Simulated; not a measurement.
Run report: CuRhO$_{2}$, band-structure calculation (part 1 of 2)

The run: band-structure calculation of CuRhO$_{2}$ (C2/m, 4 atoms in the cell). Method and program: DFT, r2SCAN, plane waves, PAW, no spin polarisation.

The structure derives from a Materials Project entry. The geometry comes from this level: r2SCAN (a point of a series of strains). It belongs to a series of runs on one base structure; here: uniaxial_x strain -2.1%. Figures and captions count atoms from 1; the log counts them from 0 in places.

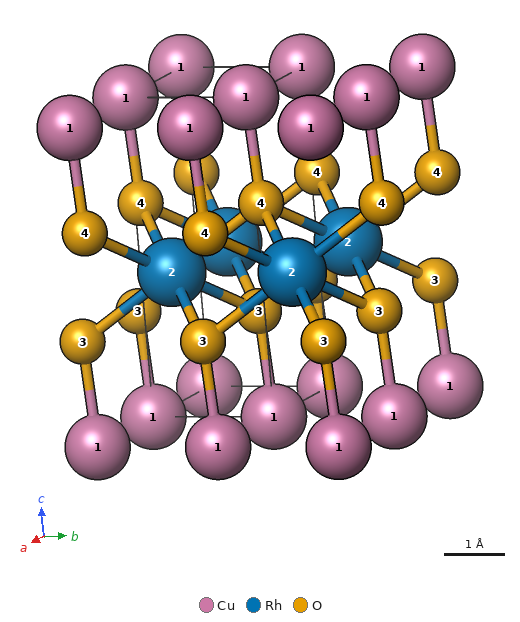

**Figure 1.** The input geometry (ball-and-stick view of the reduced cell, repeated 2 × 2 × 1, seen slightly off an axis; bonded neighbours outside the cell are drawn too; atoms are numbered from 1 in the order of the input). An atom can appear more than once, as a periodic image.

## Input
```yaml
crystal:
  lattice:
    - [1.5106607038, 0.8907070711, 5.6743020733]
    - [-1.5106607038, 0.8907070711, 5.6743020733]
    - [0.0, -1.7814141421, 5.6743020733]
  atoms:
    - { symbol: Cu, position: [0.0, 0.0, 0.0] }
    - { symbol: Rh, position: [0.5, 0.5, 0.5] }
    - { symbol: O, position: [0.8906275734, 0.8906275734, 0.8985593953] }
    - { symbol: O, position: [0.1093724266, 0.1093724266, 0.1014406047] }
kpoints:
  mp_grid: { grid: [10, 10, 10] }
  band_path:
    path:
      - [0.0, 0.0, 0.0]
      - [0.5, 0.5, 0.5]
      - [0.8169065081, 0.1830934919, 0.5]
      - [0.5, -0.1830934919, 0.1830934919]
      - [0.5, 0.0, 0.0]
      - [0.341546746, -0.341546746, 0.0]
      - [0.658453254, 0.0, 0.341546746]
      - [0.5, 0.0, 0.5]
      - [0.1, 0.4, 0.4]
      - [0.041667, 0.40625, -0.322917]
      - [0.424479, 0.424479, 0.096354]
    npoints: 1
hamiltonian:
  xc: r2scan
scf:
  occupations: { method: fixed }
  n_extra_bands: 5
output:
  forces: true
  stress: true
  eigenvalues: true
  write_density: true
  write_potential: true
  elf: true
  volumetric_format: npy
```

Run on 4 threads of Arm Neoverse V2, 24 GiB of memory available, shared host.

Run as:
```bash
dft run input.yaml --threads 4 --pin off --max-ram 4608MiB --backend cpu --events-out ev --progress --plain --runs-dir out
```

## The program's output
```
basis.fft_grid_basis auto: the FFT boxes are laid along the combinations [[1, -1, 0], [0, 1, 0], [0, -1, 1]] of the cell's own vectors, 3.021, 5.939 and 3.070 Å long. The dense box has 24×45×24 points. Along the cell's own vectors, as sized, it would have 45×45×45, 3.52 times as many. Of the 4 symmetry operations that the crystal satisfies within crystal.symmetry.tolerance (time reversal apart; of a slab, those that keep its plane) the dense box along the cell's own vectors carries 4, and the one as laid loses 2 of those. basis.fft_grid_basis: typed keeps the cell's own vectors: state it where this run's energies or levels are differenced outside the engine with another run's, or held beside a run that keeps those vectors. Those combinations have planes normal to reciprocal vector 3, as the cell's own vectors have. Each planar average written beside output.write_density, output.write_potential has a row for each plane of the box: 24. The volumetric files lie along those combinations, not along the cell's own vectors: a cube or XSF file states them, and fields.json those of NumPy files.
scf.n_extra_bands = 5 over 24 filled bands (N_el = 48.0): the run solves 29 bands
Engine: dft, aarch64-unknown-linux-gnu
Pseudopotentials: kind: paw
Pseudopotential: Cu, paw, valence charge 19, recommended cutoff 500 eV (meta_gga), Cu.paw
Pseudopotential: Rh, paw, valence charge 17, recommended cutoff 500 eV (meta_gga), Rh.paw
Pseudopotential: O, paw, valence charge 6, recommended cutoff 500 eV (meta_gga), O.paw
Functional definition: r2SCAN
  parameter k0 = 0.174
  parameter k1 = 0.065
  parameter a1 = 4.9479
  exchange = r2scan_x(k0 = k0, k1 = k1, a1 = a1)
  correlation = r2scan_c
Crystal: 4 atoms, lattice volume = 45.811 Å³
Basis set: ecut = 500 eV, 1189 PW (Γ), FFT grids on a1−a2, a2, −a2+a3, exchange–correlation on 96×180×96 points (64 copies of the dense FFT grid, shifted against one another)
Bands: 29, of which v1, the nominal top of the filled ones, is band 24 counted from 1 (23 counted from 0)
Symmetry: 4 space group operations
Space group: C2/m (ITA 12), of the structure as read, at distance tolerance 3.6e-5 Å
k-points: 282 of 1000
Non-local potential: Cu, projectors of the file, l = 0: 3, l = 1: 2, l = 2: 3, l = 3: 1
Non-local potential: Rh, projectors of the file, l = 0: 3, l = 1: 2, l = 2: 2, l = 3: 1
Non-local potential: O, projectors of the file, l = 0: 2, l = 1: 2, l = 2: 1
PAW form: soft (Blöchl's): semilocal exchange-correlation on the pseudo side does not see the compensation charge
PAW frozen core: Cu, regenerated for the run's functional (the file was generated under x = pbe(κ = 0.804, μ = 0.2195149727645171), c = pbe(β = 0.06672455060314922))
PAW frozen core: Rh, regenerated for the run's functional (the file was generated under x = pbe(κ = 0.804, μ = 0.2195149727645171), c = pbe(β = 0.06672455060314922))
PAW frozen core: O, regenerated for the run's functional (the file was generated under x = pbe(κ = 0.804, μ = 0.2195149727645171), c = pbe(β = 0.06672455060314922))
PAW one-centre angular grid: Cu, 590 points (default); XC on 160 Gauss nodes
PAW one-centre angular grid: Rh, 590 points (default); XC on 160 Gauss nodes
PAW one-centre angular grid: O, 302 points (default); XC on 160 Gauss nodes
Initial density: superposition of atomic densities (neutral atoms: chi_scale 0, normalization atom), corrected by the library's trained network
Initial wavefunctions: pseudopotential atomic-orbital guess
Functional: x = r2scan, c = r2scan; τ floored in thin density (d = 2e-4 eV/Å³)
SCF iter   1: F=—  HF=-14181.645636 eV  |F-HF|=—  |Δ(HF+E_count)|=         —  Δρ=3.37e-2  dr2=3.76e-1  dr2_τ=2.67e-1  ethr=1.77e-3  ⟨swp⟩=4.3  Hψ=28797  notcnv=0  defer=752
preconditioner: auto → none  [insulator: Δε(μ)=1.119 eV  Ē_g=10.985 eV  n_scr=16 (ndim 8)  ℏωp=31.0 eV  f_vac=0.028  ε∞_Penn≈9.0]
SCF iter   2: F=—  HF=-14181.905909 eV  |F-HF|=—  |Δ(HF+E_count)|=   2.60e-1  Δρ=6.46e-2  dr2=1.70e0  dr2_τ=3.65e-2  ethr=7.83e-4  ⟨swp⟩=2.0  Hψ=17524  notcnv=0  defer=786  recentre
SCF iter   3: F=—  HF=-14181.670439 eV  |F-HF|=—  |Δ(HF+E_count)|=   2.35e-1  Δρ=1.24e-2  dr2=4.24e-2  dr2_τ=1.08e-3  ethr=7.83e-4  ⟨swp⟩=2.0  Hψ=13679  notcnv=0  defer=622
SCF iter   4: F=—  HF=-14181.666981 eV  |F-HF|=—  |Δ(HF+E_count)|=   3.46e-3  Δρ=2.90e-3  dr2=1.11e-3  dr2_τ=3.20e-4  ethr=8.84e-5  ⟨swp⟩=2.0  Hψ=10895  notcnv=0  defer=846
SCF iter   5: F=—  HF=-14181.667335 eV  |F-HF|=—  |Δ(HF+E_count)|=   3.54e-4  Δρ=1.06e-3  dr2=6.76e-4  dr2_τ=2.98e-5  ethr=2.31e-6  ⟨swp⟩=2.1  Hψ=12796  notcnv=0  defer=846
SCF iter   6: F=—  HF=-14181.667245 eV  |F-HF|=—  |Δ(HF+E_count)|=   8.93e-5  Δρ=5.24e-4  dr2=1.18e-4  dr2_τ=1.40e-6  ethr=1.41e-6  ⟨swp⟩=1.0  Hψ=7896  notcnv=0  defer=290
SCF iter   7: F=—  HF=-14181.667230 eV  |F-HF|=—  |Δ(HF+E_count)|=   1.51e-5  Δρ=2.22e-4  dr2=1.65e-5  dr2_τ=4.69e-7  ethr=2.46e-7  ⟨swp⟩=2.0  Hψ=10321  notcnv=0  defer=285
SCF iter   8: F=—  HF=-14181.667231 eV  |F-HF|=—  |Δ(HF+E_count)|=   6.83e-7  Δρ=5.41e-5  dr2=1.01e-6  dr2_τ=3.14e-8  ethr=3.43e-8  ⟨swp⟩=1.9  Hψ=9835  notcnv=0  defer=282
SCF iter   9: F=-14181.667231 eV  HF=-14181.667231 eV  |F-HF|=7.11e-8  |Δ(HF+E_count)|=   2.05e-8  Δρ=1.51e-5  dr2=8.62e-8  dr2_τ=1.84e-9  ethr=2.08e-10  ⟨swp⟩=11.8  Hψ=59926  notcnv=0
SCF 1 converged in 9 iterations: F = -14181.667231 eV  dr2 = 8.62e-8
  greatest PAW one-centre occupation: 1.001 electrons in one spin orbital (limit 2), on the Rh atom at site 1 (counted from 0), in its partial waves of l = 1
```

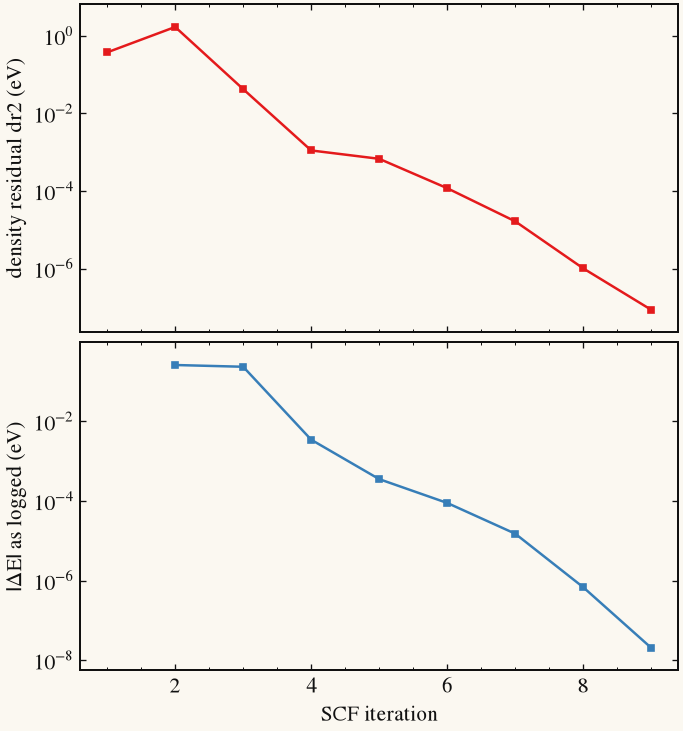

**Figure 2.** Convergence of the self-consistent field: density residual dr2 and size of the energy change against the SCF iteration. The residual comes down, with one marked jump up, by a factor of about 5, at step 2.

```
NSCF: frozen V_eff on 11 k-points
SCF converged after 9 iterations
Free energy (F): -14181.667231 eV
Harris-Foulkes:  -14181.667231 eV  (|F-HF|=7.11e-8)
Internal energy: -14181.667231 eV  (E = F + TS)
E sigma→0 (E₀):  -14181.667231 eV
Fermi energy:    12.665390 eV
--- Per-component energies (eV) ---
  E_band       = -682.890693
  E_kinetic    = 1223.518366
  E_local      = -7420.152511  (includes V_loc(G=0)·N_el)
  E_nonlocal   = 851.753439
  E_hartree    = 3053.885098
  E_xc         = -444.219388
  E_vxc        = -643.639728  (∫ρ·V_xc dr)
  E_paw        = -5605.407995  (= ΣΔE_a)
  E_vpaw       = -844.363459  (= ΣTr[D̂ρ^β])
  E_aug_tail   = 0.002708  (compensation charges beyond the density's cutoff)
  E_vtau       = 42.235733  (kinetic-family band-sum trace: ∫τ·v_τ [+ j·A + Jᵃ·Aᵃ] dr)
  E_ewald      = -5840.311998
  E_core_change = -0.734949  (= ΣΔE_core)
  E_smearing   = -0.000000  (= −TS)
  E_closure    = 0.000000  (closes the sum)
  Σ components = -14181.667231   (vs F -14181.667231, Δ=0.00e0)
--- Forces (eV/Å), atoms counted from 1 ---
  atom   1  Cu     0.00000000     0.00000000    -0.00000000
  atom   2  Rh     0.00000000    -0.00000000     0.00000000
  atom   3  O     -0.00000000     0.00006982    -0.00170516
  atom   4  O      0.00000000    -0.00006982     0.00170516
  max |Σ_I F_I| component: 2.17e-19 eV/Å
--- Stress (GPa, compression-positive) ---
        5.077722       0.000000       0.000000
        0.000000       2.424751      -0.139336
        0.000000      -0.139334       3.539521
  P = ⅓ Tr σ = 3.6807 GPa (36.807 kbar)
--- Band table (eV; the first three rows and the last of 282) ---
  k-point 0: bands = ["-103.0244", "-68.3107", "-59.0371", "-58.7744", "-58.7737", "-35.4018", "-35.3662", "-35.3175", "-8.7774", "-7.3920", "3.9966", "5.5690", "5.6868", "8.2489", "8.9988", "9.2424", "9.3397", "10.3967", "10.5054", "10.6440", "10.6935", "10.9546", "11.0168", "11.6944", "15.2587", "15.7959", "15.8215", "19.8377", "21.4778"]
  k-point 1: bands = ["-103.0244", "-68.3093", "-59.0371", "-58.7752", "-58.7738", "-35.4195", "-35.3699", "-35.3144", "-8.6879", "-7.4282", "4.1423", "5.4840", "5.7818", "8.3005", "8.5102", "9.0128", "9.3712", "10.5273", "10.5951", "10.6262", "10.7326", "11.0571", "11.2759", "11.7301", "15.3791", "15.5492", "15.7188", "20.2859", "21.6803"]
  k-point 2: bands = ["-103.0243", "-68.3055", "-59.0369", "-58.7771", "-58.7743", "-35.4658", "-35.3797", "-35.3062", "-8.4496", "-7.5216", "4.5413", "5.3686", "6.0242", "7.3328", "8.4921", "8.5883", "9.6494", "10.5653", "10.6758", "10.6769", "10.8511", "11.2621", "11.7419", "11.8552", "14.9646", "15.5492", "15.7333", "21.2185", "22.2022"]
  k-point 281: bands = ["-103.0244", "-68.3107", "-59.0371", "-58.7744", "-58.7737", "-35.4018", "-35.3662", "-35.3176", "-8.6268", "-7.6006", "4.9819", "5.6586", "5.7786", "6.5595", "8.6589", "8.7391", "9.1061", "10.6071", "10.6211", "10.6689", "10.7637", "11.5089", "11.5372", "12.2219", "15.5010", "15.5177", "16.4014", "18.1189", "22.0343"]
```

Timing: the r2SCAN single point behind this (4 atoms in its input) took 15 s of wall time on 4 threads of Arm Neoverse V2. The machine was shared with other jobs. The program was a development build.
